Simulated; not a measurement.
# Electron bands of MgO

MgO, hexagonal, space group P6₃/mmc (No. 194); a = 3.492 Å and c = 4.194 Å. These bands were calculated with the PBEsol functional (a plane-wave cutoff of 1143 eV and 9 × 9 × 6 k-points). Dots are the computed points. Zero is the top of the valence band.

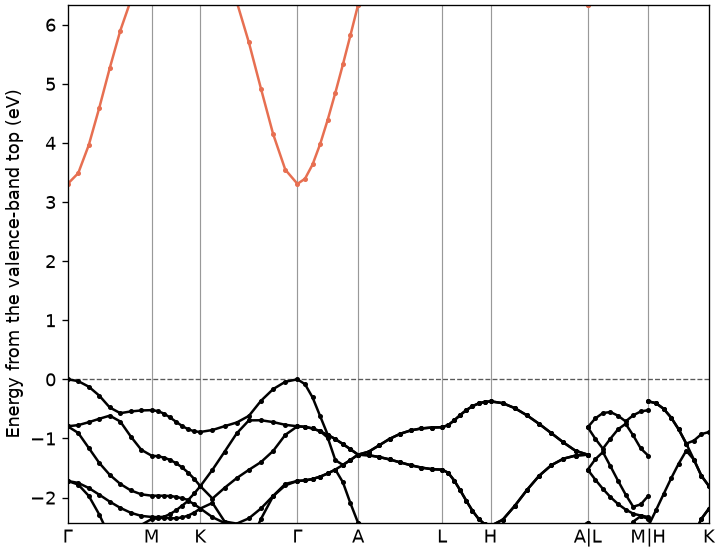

Both band edges lie at Γ on this path. The gap is 3.31 eV and direct on this path, to within 0.01 eV. Gaps from PBEsol tend to fall short of measured ones, often by a third or more. This is not the usual form of MgO, which has the space group Fm3̄m.

Measured cost of the runs behind these results (PBEsol, MgO, 4 atoms, k-mesh 9×9×6, cutoff 1142.9 eV), all on 4 threads of Arm Neoverse V1, shared host:

| run | dense mesh | wall time |
| --- | --- | --- |
| SCF | – | 2.4 s |
| SCF, dense-mesh levels and bands, from a saved state | 18×18×14 | 12 s |
